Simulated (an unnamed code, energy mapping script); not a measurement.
**CuSiO3: J from the energies of magnetic orders**

How strongly do the moments of CuSiO3 couple under PBE+U with a computed U? The plan is to run several orders and fit a Heisenberg model.

Calculated with the unnamed code; PBE with U on Cu d by linear response, ortho-atomic projectors; plane waves, U on orthogonalised atomic orbitals unless named otherwise, collinear spin, no spin–orbit coupling.

## (1) Starting point

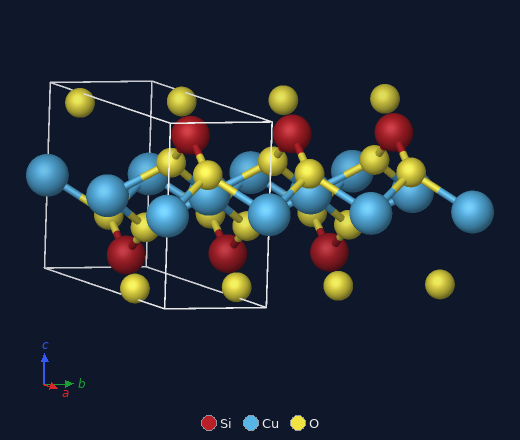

Start, viewed slightly off an axis; silicon red, copper blue, oxygen yellow. 1×3×1 cells are drawn. Bonds to atoms that aren't drawn are left out. Some periodic images of atoms are drawn too.

The cell comes from a database of computed structures, and need not be the one that the compound takes in experiment.

With a computed U no number in the result is fitted to experiment, though U carries the errors of its own one-shot run.

## (2) The Hubbard U from the response of the shell

A small shift of the shell's potential moves charge, once with all else frozen (χ₀) and once with the crystal screening it (χ); U is the difference of their inverses, taken as matrices. The response is summed over a mesh of wavevectors, so that a shifted site feels less of its own images.

File input.yaml:

```yaml
crystal:
  lattice:
    - [0.0, 0.0, -4.918236]
    - [0.0, -5.720506, 0.0]
    - [-8.958139, 0.0, 0.0]
  atoms:
    - { symbol: Si, position: [0.122141, 0.25, 0.25] }
    - { symbol: Si, position: [0.122141, 0.75, 0.25] }
    - { symbol: Si, position: [0.877859, 0.25, 0.75] }
    - { symbol: Si, position: [0.877859, 0.75, 0.75] }
    - { symbol: Cu, position: [0.5, 0.5, 0.5], spin: 1.0 }
    - { symbol: Cu, position: [0.5, 0.0, 0.5], spin: -1.0 }
    - { symbol: Cu, position: [0.5, 0.5, 0.0], spin: -1.0 }
    - { symbol: Cu, position: [0.5, 0.0, 0.0], spin: 1.0 }
    - { symbol: O, position: [0.304343, 0.25, 0.402746] }
    - { symbol: O, position: [0.304343, 0.75, 0.402746] }
    - { symbol: O, position: [0.695657, 0.25, 0.597254] }
    - { symbol: O, position: [0.695657, 0.75, 0.597254] }
    - { symbol: O, position: [0.304343, 0.25, 0.097254] }
    - { symbol: O, position: [0.304343, 0.75, 0.097254] }
    - { symbol: O, position: [0.695657, 0.25, 0.902746] }
    - { symbol: O, position: [0.695657, 0.75, 0.902746] }
    - { symbol: O, position: [0.054768, 0.5, 0.75] }
    - { symbol: O, position: [0.054768, 0.0, 0.75] }
    - { symbol: O, position: [0.945232, 0.5, 0.25] }
    - { symbol: O, position: [0.945232, 0.0, 0.25] }
magnetization:
  spin_polarized: true
kpoints:
  mp_grid: { grid: [4, 4, 2] }
hamiltonian:
  xc: pbe
  hubbard:
    sites: [{ species: Cu, l: d, u_eff: linear-response }]
    projectors: ortho-atomic
    lr: { qmesh: [2, 2, 1], qmesh_shift: [0.5, 0.5, 0.5] }
scf:
  occupations: { method: fermi_dirac, width: 0.05 }
output:
  eigenvalues: true
```

Launch:

```sh
> dft run input.yaml --threads 4 --pin off --max-ram 14336MiB --backend cpu --events-out ev --progress --plain --runs-dir out
```

Numbers of over 12 decimals in the logs are rounded to 6 here.

Output:

```text
Engine: dft, aarch64-unknown-linux-gnu
Pseudopotentials: kind: paw
Pseudopotential: Si, paw, valence charge 4, recommended cutoff 420 eV (normal), Si.paw
Pseudopotential: Cu, paw, valence charge 19, recommended cutoff 420 eV (normal), Cu.paw
Pseudopotential: O, paw, valence charge 6, recommended cutoff 420 eV (normal), O.paw
Functional definition: PBE
  parameter kappa = 0.804
  parameter beta = 0.066725
  exchange = pbe_x(kappa = kappa, mu = beta*pi^2/3)
  correlation = pbe_c(beta = beta)
davidson cushion auto → off  (block headroom 22 ≥ Hubbard manifold empty extent 0; pin scf.eigensolver.cushion to override)
LR-U cycle 1: input U_eff = [0.000, 0.000, 0.000, 0.000] eV
Crystal: 20 atoms, lattice volume = 252.035 Å³
Basis set: ecut = 420 eV, 4959 PW (Γ)
Bands: 104, of which v1, the nominal top of the filled ones, is band 82 counted from 1 (81 counted from 0)
Symmetry: 8 space group operations
Space group: Pmna (ITA 53), of the structure as read, at distance tolerance 6.3e-5 Å
Magnetic group: BNS 53.330 (UNI 428), of the structure as read, at distance tolerance 6.3e-5 Å
k-points: 18 of 32
Non-local potential: Si, projectors of the file, l = 0: 2, l = 1: 2, l = 2: 2
Non-local potential: Cu, projectors of the file, l = 0: 3, l = 1: 2, l = 2: 3, l = 3: 1
Non-local potential: O, projectors of the file, l = 0: 2, l = 1: 2, l = 2: 1
PAW form: soft (Blöchl's): semilocal exchange-correlation on the pseudo side does not see the compensation charge
PAW one-centre angular grid: Si, 110 points (default); XC on 64 Gauss nodes
PAW one-centre angular grid: Cu, 590 points (default); XC on 64 Gauss nodes
PAW one-centre angular grid: O, 110 points (default); XC on 64 Gauss nodes
Initial density: superposition of atomic densities (chi_scale 0.1, normalization cell, long waves kept (reshape's long-wave potential 0.19 eV rms))
Starting moments: Σ|m| = 4 μB on 4 of 20 sites
Starting magnetic order: antiferromagnet; a translation exchanges its spin sublattices: spin-degenerate at every k-point
Initial wavefunctions: pseudopotential atomic-orbital guess
Functional: x = pbe(κ = 0.804, μ = 0.219515), c = pbe(β = 0.066725)
iter 1 solved again at ethr=1.72e-2 eV; its pass at ethr=1.00e-1 eV (dr2=2.82e1 eV) is discarded
SCF iter   1: F=—  HF=-35865.193529 eV  |F-HF|=—  |Δ(HF+E_count)|=         —  Δρ=6.87e-2 (↑6.87e-2 ↓6.87e-2)  dr2=2.79e1  dr2_m=4.12e0  M=0.000 μB ∫|m|=1.892 μB  β_m=0.30  ethr=1.72e-2  ⟨swp⟩=2.6  Hψ=9751  notcnv=0
preconditioner: auto → Resta (q_TF=auto, 2.540 Å⁻¹)  ε∞=4.4  [insulator: Δε(μ)=0.318 eV  Ē_g=14.543 eV  σ=0.050 eV  W_gap=0.92  n_scr=60 (ndim 8)  ℏωp=26.9 eV  f_vac=0.064  D(μ)=1.10/eV (n_scr^D=2)  ε∞_Penn≈4.4]
spin=Collinear: Resta preconditioning applied to the charge; magnetization (m = ρ↑ − ρ↓) channel mixes plain (no charge-response kernel on spin).
SCF iter   2: F=—  HF=-35860.145075 eV  |F-HF|=—  |Δ(HF+E_count)|=    5.05e0  Δρ=3.11e-2 (↑3.11e-2 ↓3.11e-2)  dr2=6.83e0  dr2_m=5.43e-1  M=0.000 μB ∫|m|=2.930 μB  β_m=0.30  ethr=1.70e-2  ⟨swp⟩=3.0  Hψ=3981  notcnv=0
SCF iter   3: F=—  HF=-35859.360987 eV  |F-HF|=—  |Δ(HF+E_count)|=   7.84e-1  Δρ=1.93e-2 (↑1.93e-2 ↓1.93e-2)  dr2=1.97e0  dr2_m=2.89e-1  M=0.000 μB ∫|m|=2.964 μB  β_m=0.30  ethr=4.17e-3  ⟨swp⟩=4.4  Hψ=4563  notcnv=0  defer=6
SCF iter   4: F=—  HF=-35859.503498 eV  |F-HF|=—  |Δ(HF+E_count)|=   1.43e-1  Δρ=1.24e-2 (↑1.24e-2 ↓1.24e-2)  dr2=5.21e-1  dr2_m=1.08e-1  M=0.000 μB ∫|m|=3.220 μB  β_m=1.00  ethr=1.20e-3  ⟨swp⟩=4.1  Hψ=4223  notcnv=0  defer=5
SCF iter   5: F=—  HF=-35859.801950 eV  |F-HF|=—  |Δ(HF+E_count)|=   2.98e-1  Δρ=6.95e-3 (↑6.95e-3 ↓6.95e-3)  dr2=2.51e-1  dr2_m=3.36e-2  M=0.000 μB ∫|m|=3.479 μB  β_m=1.00  ethr=3.18e-4  ⟨swp⟩=5.1  Hψ=5038  notcnv=0  defer=6
SCF iter   6: F=—  HF=-35859.814088 eV  |F-HF|=—  |Δ(HF+E_count)|=   1.21e-2  Δρ=2.36e-3 (↑2.36e-3 ↓2.36e-3)  dr2=4.57e-2  dr2_m=6.23e-4  M=0.000 μB ∫|m|=3.477 μB  β_m=0.30  ethr=1.53e-4  ⟨swp⟩=2.8  Hψ=3784  notcnv=0  defer=1
SCF iter   7: F=—  HF=-35859.847664 eV  |F-HF|=—  |Δ(HF+E_count)|=   3.36e-2  Δρ=2.56e-3 (↑2.56e-3 ↓2.56e-3)  dr2=3.14e-2  dr2_m=4.08e-3  M=0.000 μB ∫|m|=3.439 μB  β_m=0.30  ethr=2.79e-5  ⟨swp⟩=4.5  Hψ=5139  notcnv=0  defer=3
Mixer restart at iter 7: flushing history
spin-set hold released at iteration 7 (site moments contracting): the magnetisation degrees of freedom join the quasi-Newton model from the next iteration; the mixer history was flushed
SCF iter   8: F=—  HF=-35859.866955 eV  |F-HF|=—  |Δ(HF+E_count)|=   1.93e-2  Δρ=9.15e-4 (↑9.15e-4 ↓9.15e-4)  dr2=4.61e-3  dr2_m=2.85e-4  M=0.000 μB ∫|m|=3.467 μB  β_m=0.55  ethr=1.91e-5  ⟨swp⟩=2.2  Hψ=3409  notcnv=0  defer=3
[...]
SCF 1 converged in 18 iterations: F = -35859.889824 eV  dr2 = 7.57e-12
[...]
LR-U reference ψ shed before the perturbed-orbit SCFs — 0.27 GiB of wavefunction and exchange-operator storage released
NSCF: frozen V_eff on 18 k-points
NSCF: frozen V_eff on 64 k-points
DFPT response loops at q = (0.25, 0.25, -0.5) (fractional): preconditioner auto → none (the input reference at scf.mixing.eps_inf says where Resta's filter doesn't serve); β = 0.30; Broyden in place of MSR1
LR-U cycle 1: largest |computed − input| of the U and V asked for = 5.3841 eV
LR-U result after 1 cycle(s), on the 2×2×1 q mesh at shift [0.5, 0.5, 0.5]:
  orbit [4, 7]: n₀ = 9.3290, χ₀ = -0.1276 eV⁻¹, χ = -0.0754 eV⁻¹, U = 5.384 eV, projected Ū = 5.384 eV over the magnetic orbit of site 4 (written back: yes)
  orbit [5, 6]: n₀ = 9.3290, χ₀ = -0.1276 eV⁻¹, χ = -0.0754 eV⁻¹, U = 5.384 eV, projected Ū = 5.384 eV over the magnetic orbit of site 4 (written back: yes)
  q = [0.2500, 0.2500, -0.5000], weight 1.0000: sites [4] shifted on 32 pairs of k-points with 104 bands, 7 passes, the loops' stops and last bands leave some 2.6e-5 eV⁻¹ in χ
[...]
spin=Collinear: Resta preconditioning applied to the charge; magnetization (m = ρ↑ − ρ↓) channel mixes plain (no charge-response kernel on spin).
[...]
spin-set hold released at iteration 7 (site moments contracting): the magnetisation degrees of freedom join the quasi-Newton model from the next iteration; the mixer history was flushed
[...]
SCF 2 converged in 16 iterations: F = -35856.648295 eV  dr2 = 1.76e-8
[...]
SCF converged after 16 iterations
Magnetization: 0.0000 μB (82.0000 up, 82.0000 down)
Absolute magnetization: 3.6429 μB (∫|ρ↑−ρ↓|, with the PAW one-centre terms)
Spin contamination: 1.9452 ħ² per cell (⟨S²⟩ above its minimum at these occupations)
Per-site moments (μB) at R_I (Å): [(-5.516818229695864e-18, 0.674701), (-3.8251412327963165e-18, 0.674701), (4.40142142194976e-18, 0.674701), (1.4456470129466754e-19, 0.674701), (0.687198, 0.796699), (-0.687198, 0.796699), (-0.687198, 0.796699), (0.687198, 0.796699), (3.2265900328304955e-18, 0.674701), (4.935133242419999e-18, 0.674701), (4.158036761595832e-18, 0.674701), (-7.318189301987294e-18, 0.674701), (1.3107477516735675e-17, 0.674701), (3.398044721478037e-18, 0.674701), (-1.9672829890903757e-17, 0.674701), (2.8005291516391322e-18, 0.674701), (-1.0294213754130166e-16, 0.690528), (9.640349317475169e-17, 0.690528), (-1.1711159585054722e-16, 0.690528), (1.128542097343001e-16, 0.690528)]
Free energy (F): -35856.648295 eV
Harris-Foulkes:  -35856.648295 eV  (|F-HF|=4.52e-8)
Internal energy: -35856.648295 eV  (E = F + TS)
E sigma→0 (E₀):  -35856.648295 eV
Fermi energy:    6.028044 eV
--- Per-component energies (eV) ---
  E_band       = -2542.080936
  E_kinetic    = 3482.620443
  E_local      = -29811.661299  (includes V_loc(G=0)·N_el)
  E_nonlocal   = 2225.817726
  E_hartree    = 12827.498608
  E_xc         = -1462.137555
  E_vxc        = -1776.093305  (∫ρ·V_xc dr)
  E_hubbard    = 3.021692  (on-site DFT+U / exact-exchange correction)
  E_vhub       = -94.126845  (the Hubbard potential's part of the band-sum identity)
  E_paw        = -10591.887363  (= ΣΔE_a)
  E_vpaw       = -2223.673083  (= ΣTr[D̂ρ^β])
  E_aug_tail   = 0.031649  (compensation charges beyond the density's cutoff)
  E_ewald      = -12529.952196
  E_smearing   = -0.000000  (= −TS)
  E_closure    = -0.000000  (closes the sum)
  Σ components = -35856.648295   (vs F -35856.648295, Δ=0.00e0)
--- Band table (eV; the first three rows and the last of 36) ---
  k-point 0 ↑: bands = [... 78 lower, 4.6998, 4.7464, 4.8155, 4.8706, 7.4102, 7.5074, 8.9002, 10.5446, ... 18 higher]
  k-point 1 ↑: bands = [... 78 lower, 4.5370, 4.5370, 4.8164, 4.8164, 7.4589, 7.4589, 9.6923, 9.6923, ... 18 higher]
  k-point 2 ↑: bands = [... 78 lower, 4.6396, 4.6576, 4.7068, 4.7955, 7.2711, 7.3729, 9.5623, 11.0750, ... 18 higher]
  k-point 17 ↓: bands = [... 78 lower, 4.5149, 4.5149, 4.7124, 4.7124, 7.1986, 7.1986, 12.3432, 12.3432, ... 18 higher]
Occupation matrices written to <dir>
```

Elapsed: 3.5 min, on 4 threads of Arm Neoverse V1, shared host; peak memory 3.4 GiB.

In the SCF lines HF is the Harris–Foulkes energy and dr2 the Hartree energy of the density residual, in eV; the loop may stop once dr2 is under the threshold and the program's other checks hold. Hψ counts applications of the Hamiltonian.

The response of each shell:

| site | electrons | χ₀ (1/eV) | χ (1/eV) | U (eV) |
| --- | --- | --- | --- | --- |
| Cu5 and 1 alike | 9.329 | -0.1276 | -0.07535 | 5.38 |
| Cu6 and 1 alike | 9.329 | -0.1276 | -0.07535 | 5.38 |

For Cu5 the on-site elements alone give 1/χ₀ − 1/χ = 5.43 eV, the inverses of the full matrices 5.38 eV, and the program reports 5.38 eV. The state, moments and gap printed next belong to the closing SCF at this U.

The mean over each element's sites is typed into the runs below, where the first set of runs used U = 6 eV on Cu d, ortho-atomic projectors.

## (3) Seed run in the crystal's own cell

A corrected shell can settle in several orbital fillings. One parallel run, with an occupation width a fifth wider than the orders use, therefore is to supply the occupation matrices. All orders start from them.

File input.yaml:

```yaml
crystal:
  lattice:
    - [8.958139, 0.0, 0.0]
    - [0.0, 2.860253, 0.0]
    - [0.0, 0.0, 4.918236]
  atoms:
    - { symbol: Si, position: [0.75, 0.5, 0.877859] }
    - { symbol: Si, position: [0.25, 0.5, 0.122141] }
    - { symbol: Cu, position: [0.5, 0.0, 0.5], spin: 1.0 }
    - { symbol: Cu, position: [0.0, 0.0, 0.5], spin: 1.0 }
    - { symbol: O, position: [0.597254, 0.5, 0.695657] }
    - { symbol: O, position: [0.402746, 0.5, 0.304343] }
    - { symbol: O, position: [0.902746, 0.5, 0.695657] }
    - { symbol: O, position: [0.097254, 0.5, 0.304343] }
    - { symbol: O, position: [0.25, 0.0, 0.945232] }
    - { symbol: O, position: [0.75, 0.0, 0.054768] }
magnetization:
  spin_polarized: true
kpoints:
  mp_grid: { grid: [3, 9, 5] }
hamiltonian:
  xc: pbe
  hubbard:
    sites: [{ species: Cu, l: d, u_eff: 5.38 }]
    projectors: ortho-atomic
scf:
  occupations: { method: fermi_dirac, width: 0.06 }
output:
  eigenvalues: true
```

Output:

```text
[...]
Crystal: 10 atoms, lattice volume = 126.018 Å³
Basis set: ecut = 420 eV, 2493 PW (Γ)
Bands: 52, of which v1, the nominal top of the filled ones, is band 41 counted from 1 (40 counted from 0)
Symmetry: 8 space group operations
[...]
k-points: 30 of 135
[...]
Starting moments: Σ|m| = 2 μB on 2 of 10 sites
[...]
SCF iter   1: F=—  HF=-17930.942846 eV  |F-HF|=—  |Δ(HF+E_count)|=         —  Δρ=1.14e-1 (↑3.39e-2 ↓1.14e-1)  dr2=1.92e1  dr2_m=3.58e0  M=0.449 μB ∫|m|=0.491 μB  β_m=0.30  ethr=3.10e-3  ⟨swp⟩=6.2  Hψ=12885  notcnv=0  defer=20
[...]
spin=Collinear: Kerker preconditioning applied to the charge; magnetization (m = ρ↑ − ρ↓) channel mixes plain (no charge-response kernel on spin).
SCF iter   2: F=—  HF=-17927.961506 eV  |F-HF|=—  |Δ(HF+E_count)|=    2.98e0  Δρ=4.63e-2 (↑3.44e-2 ↓4.63e-2)  dr2=5.00e0  dr2_m=1.03e0  M=0.836 μB ∫|m|=0.886 μB  β_m=0.30  ethr=3.10e-3  ⟨swp⟩=2.9  Hψ=6818  notcnv=0  defer=190
[...]
SCF iter  18: F=-17928.307483 eV  HF=-17928.307483 eV  |F-HF|=6.88e-10  |Δ(HF+E_count)|=   2.52e-8  Δρ=1.81e-6 (↑9.70e-7 ↓1.81e-6)  dr2=1.70e-8  dr2_m=4.60e-10  M=2.000 μB ∫|m|=2.130 μB  ethr=1.22e-10  ⟨swp⟩=1.4  Hψ=8082  notcnv=0
SCF 1 converged in 18 iterations: F = -17928.307483 eV  dr2 = 1.70e-8
[...]
SCF converged after 18 iterations
Magnetization: 2.0000 μB (42.0000 up, 40.0000 down)
Absolute magnetization: 2.0991 μB (∫|ρ↑−ρ↓|, with the PAW one-centre terms)
[...]
Per-site moments (μB) at R_I (Å): [(0.00464345, 0.674701), (0.00464345, 0.674701), (0.695998, 0.796699), (0.695998, 0.796699), (0.112201, 0.674701), (0.112201, 0.674701), (0.112201, 0.674701), (0.112201, 0.674701), (0.016963, 0.690528), (0.016963, 0.690528)]
Free energy (F): -17928.307483 eV
[...]
Internal energy: -17928.307482 eV  (E = F + TS)
E sigma→0 (E₀):  -17928.307482 eV
Entropy (-TS):   -0.000000 eV (-0.000 meV/atom)
Fermi energy:    6.228936 eV
[...]
--- Band table (eV; the first three rows and the last of 60) ---
  k-point 0 ↑: bands = [... 37 lower, 3.4828, 3.5194, 4.6134, 5.2411, 5.4776, 8.8609, 10.5344, 11.9211, ... 7 higher]
  k-point 1 ↑: bands = [... 37 lower, 3.4921, 3.7498, 4.6712, 5.2358, 5.4709, 9.3077, 10.7378, 11.9773, ... 7 higher]
  k-point 2 ↑: bands = [... 37 lower, 3.5074, 3.9961, 4.7808, 5.2274, 5.4596, 10.3845, 11.1540, 11.5882, ... 7 higher]
  k-point 29 ↓: bands = [... 37 lower, 3.6901, 4.4713, 4.5934, 7.1707, 7.2226, 12.4939, 12.9771, 13.2653, ... 7 higher]
Occupation matrices written to <dir>
```

It took 12 s on 4 threads; peak memory 0.68 GiB; 47 s of CPU time.

Read from the output:

| Item | Value |
| --- | --- |
| final state | ferromagnetic |
| electrons in the corrected shells | 9.296, 9.296 e |
| largest moment | 0.696 μB |

(Continued in part 2 of 3.)

[Logs and program files are shortened in this print: banners, set-up blocks, solver, clock and traceback lines can be left out without a mark of their own.]

[Logs are printed without paths, hosts, clocks, repeated set-up lines and the standing remarks that a program may print on its own settings, such as how far it seeks lower states.]

[Hosts, paths, dates, database ids (printed as entryN), source tags and the programs' standing remarks are cut or masked in the printed files.]

[Where a cell is said to come from a database of computed structures, the database is the Materials Project.]
